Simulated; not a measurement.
# Electronic density of states of PtSe₂

Sudovikovite (PtSe₂) in the trigonal space group P3̄m1, with a = 3.724 Å and c = 5.062 Å. A PBE calculation with spin–orbit coupling by the program (a plane-wave cutoff of 420 eV and 12 × 12 × 6 k-points); the density of states was taken on 18 × 18 × 10 k-points. The curves are smoothed (Gaussian, σ = 0.3 eV). Zero is the Fermi level. Much of the empty weight without a curve is what the projection leaves unassigned; the run counts them as Pt 6p, though other empty shells have a part in them.

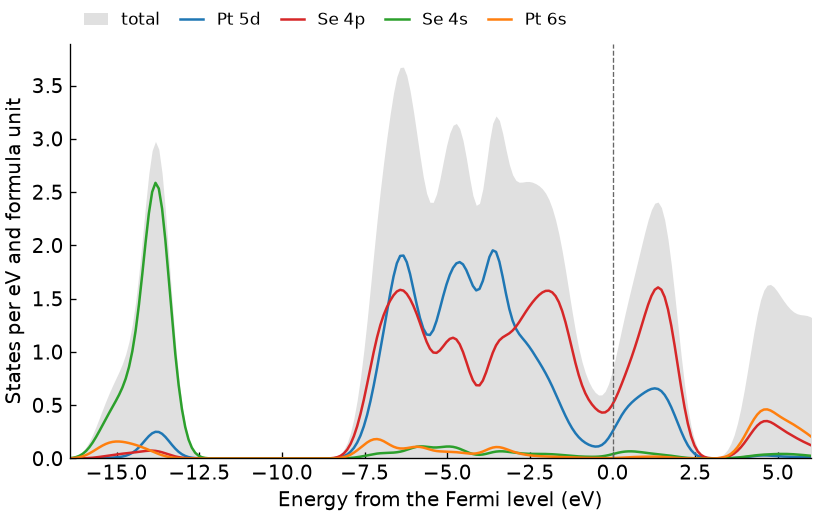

At the Fermi level the density of states is 0.83 states per eV and formula unit, mainly Se 4p (61 %) with Pt 5d (31 %). That is read off the smoothed curve; the run's unsmoothed value, 0.69, hangs more on the mesh. From the Fermi level filled states run without a break down to −7.8 eV; the lowest 1 eV of this range is a mix of Se 4p (52 %) and Pt 5d (35 %). The highest peak of filled states in the plot, at about −6.3 eV, is a mix of Pt 5d (53 %) and Se 4p (42 %).

Cost of the run (SCF, bands and DOS, PBE, spin-orbit, PtSe2, 3 atoms, k-mesh 12×12×6, cutoff 420 eV, dense mesh 18×18×10): 4.6 min of wall time on 2 threads of Arm Neoverse V2, shared host.
